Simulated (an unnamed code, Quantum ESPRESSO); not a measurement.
Consider CdF2, space group Fm-3m.

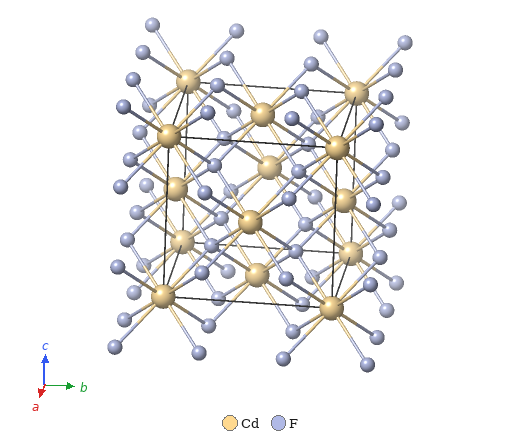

The structure (cadmium orange, fluorine light blue). Some periodic images of atoms are drawn too.

Symmetry: Fm-3m, No. 225, cubic system. Conventional cell: a = 5.307 Å, b = 5.307 Å, c = 5.307 Å, α = 90.00°, β = 90.00°, γ = 90.00°. Nearest to Cd lie 8 F at 2.30 Å. Nearest to F lie 4 Cd at 2.30 Å. Farther neighbours and most contacts between anions are not listed.

```xyz
3
Lattice="0.0000 2.6537 2.6537 2.6537 0.0000 2.6537 2.6537 2.6537 0.0000" Properties=species:S:1:pos:R:3 pbc="T T T"
Cd    0.0000    0.0000    0.0000
F     1.3269    1.3269    1.3269
F     3.9806    3.9806    3.9806
```

Level of theory: DFT LDA, scalar-relativistic, plane waves, PAW, in the unnamed code. Settings: cutoff 420 eV, 6×6×6 k-mesh, fixed occupations. Semilocal functionals usually give gaps that are too small, and light masses that are too light along with them. Spin–orbit coupling is left out, which can shift and split bands of the heavier elements.

Q: Give the ε₀ (ions relaxed, fixed cell) at this level of theory.

Cubic symmetry reduces a second-rank tensor to one number. Polar modes add to the electronic screening, so the static value lies above ε∞ (2.94 on average), here by 5.17. The ε₀ (ions relaxed, fixed cell) is isotropic, 8.10.

ε₀ (ions relaxed, fixed cell):

```
8.10 0.00 0.00
0.00 8.10 0.00
0.00 0.00 8.10
```

Wall times in the study that this comes from, which may hold more runs than are used here (LDA, CdF2, 3 atoms), on shared hosts:

| program | run | k-mesh | cutoff | dense mesh | hardware | runs | wall time |
| --- | --- | --- | --- | --- | --- | --- | --- |
| unnamed code | SCF | 6×6×6 | 420 eV | – | 4 threads of Arm Neoverse V1 | 2 | 0.51 to 0.93 s each |
| unnamed code | SCF, dense-mesh levels and bands, from a saved state | 6×6×6 | 420 eV | 18×18×18 | 4 threads of Arm Neoverse V1 | 1 | 2.1 s |
| unnamed code | SCF and states at listed k-points, from a saved state | 6×6×6 | 420 eV | – | 4 threads of Arm Neoverse V1 | 3 | 0.57 to 1.5 s each |
| unnamed code | SCF and states at listed k-points | 6×6×6 | 420 eV | – | 4 threads of Arm Neoverse V1 | 4 | 0.55 to 0.71 s each |
| unnamed code | relaxation of atoms and states at listed k-points | 6×6×6 | 420 eV | – | 4 threads of Arm Neoverse V1 | 2 | 1.7 to 1.8 s each |
| unnamed code | DFPT phonons | 6×6×6 | 420 eV | – | 4 threads of Arm Neoverse V1 | 1 | 13 s |

Each time is that of one step. Some steps read the files of earlier runs, which need not all be listed here.

[Launcher and loader lines and one remark on files are left out of these logs.]

[Logs are printed without paths, hosts, clocks, repeated set-up lines and the standing remarks that a program may print on its own settings, such as how far it seeks lower states.]

[Hosts, paths, dates, database ids (printed as entryN), source tags and the programs' standing remarks are cut or masked in the printed files.]

[This study's Quantum ESPRESSO runs used version 7.5.]
